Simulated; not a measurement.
**LiAgC: what a guessed cell relaxes into**

Aim: relax a trial structure of LiAgC and see where it ends.

Program: an electronic-structure code. Level of theory: DFT PBE, scalar-relativistic, plane waves, PAW. These are calculated values, not measurements.

### Step 1. Starting point

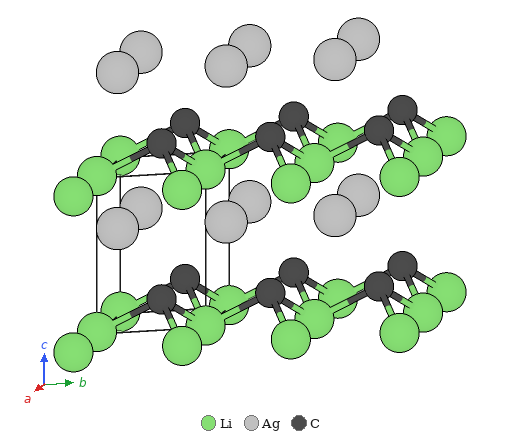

Start, viewed slightly off an axis; lithium green, silver light grey, carbon dark grey. 2×3×2 cells are drawn. Atoms on the faces are drawn again on the opposite ones.

Coordinates:

```cif
data_structure
_symmetry_space_group_name_H-M 'P3m1'
_symmetry_Int_Tables_number 156
_cell_length_a 3.1547
_cell_length_b 3.1547
_cell_length_c 4.3739
_cell_angle_alpha 90.000
_cell_angle_beta 90.000
_cell_angle_gamma 120.000
_cell_volume 37.70
loop_
_atom_site_label
_atom_site_type_symbol
_atom_site_symmetry_multiplicity
_atom_site_Wyckoff_symbol
_atom_site_fract_x
_atom_site_fract_y
_atom_site_fract_z
_atom_site_occupancy
Li1 Li 1 a 0.00000 0.00000 0.01287 1
Ag1 Ag 1 c 0.66667 0.33333 0.74931 1
C1 C 1 b 0.33333 0.66667 0.23782 1
```

The cell is invented: species swapped into a database cell of NiTeSe (P3m1, No. 156), with Li on the Ni sites, Ag on the Te sites and C on the Se sites. The dimensions are guesses.

### Step 2. A first look at the guess

Input file input.yaml:

```yaml
crystal:
  lattice:
    - [3.15473518, 0.0, 0.0]
    - [-1.57736759, 2.73208081, 0.0]
    - [0.0, 0.0, 4.37387103]
  atoms:
    - { symbol: Li, position: [0.0, 0.0, 0.01286765] }
    - { symbol: Ag, position: [0.66666667, 0.33333333, 0.74930966] }
    - { symbol: C, position: [0.33333333, 0.66666667, 0.23782268] }
basis:
  ecutwfc: 420
kpoints:
  mp_grid: { grid: [6, 6, 4] }
hamiltonian:
  xc: pbe
scf:
  occupations: { method: gaussian, width: 0.1 }
  lower_state_search: "off"
output:
  forces: true
  stress: true
  eigenvalues: true
```

Launch:

```
> dft run input.yaml --threads 1 --pin off --max-ram 2560MiB --backend cpu --events-out ev --progress --plain --runs-dir out
```

Output, shortened:

```text
[...]
SCF converged after 6 iterations
Free energy (F): -8040.592602 eV
[...]
E sigma→0 (E₀):  -8040.589040 eV
Entropy (-TS):   -0.007124 eV (-2.375 meV/atom)
Fermi energy:    9.855457 eV
[...]
--- Forces (eV/Å), atoms counted from 1 ---
  atom   1  Li     0.00000000     0.00000000     2.69194510
  atom   2  Ag     0.00000000     0.00000000    -3.19224540
  atom   3  C      0.00000000     0.00000000     0.50022660
[...]
--- Stress (GPa, compression-positive) ---
       12.173717       0.000000       0.000000
        0.000000      12.173717       0.000000
        0.000000       0.000000      -1.864053
  P = ⅓ Tr σ = 7.4945 GPa (74.945 kbar)
--- Band table (eV; the first three rows and the last of 24) ---
  k-point 0: bands = ["-82.2103", "-45.7155", "-45.7155", "-45.6516", "-35.1404", "-0.6272", "4.2011", "4.9418", "4.9418", "5.7749", "5.7749", "8.0050", "8.8777", "11.5123", "11.5123", "19.6285", "20.8373"]
[...]
```

It took 1.6 s on 1 thread of Arm Neoverse V1, shared host; peak memory 0.24 GiB.

The probe gives pressure 7.5 GPa, largest force 3.19 eV/Å, gap on this mesh none (metal). A guess like this is first relaxed loosely on the coarse mesh.

[end of part 1 of 4]
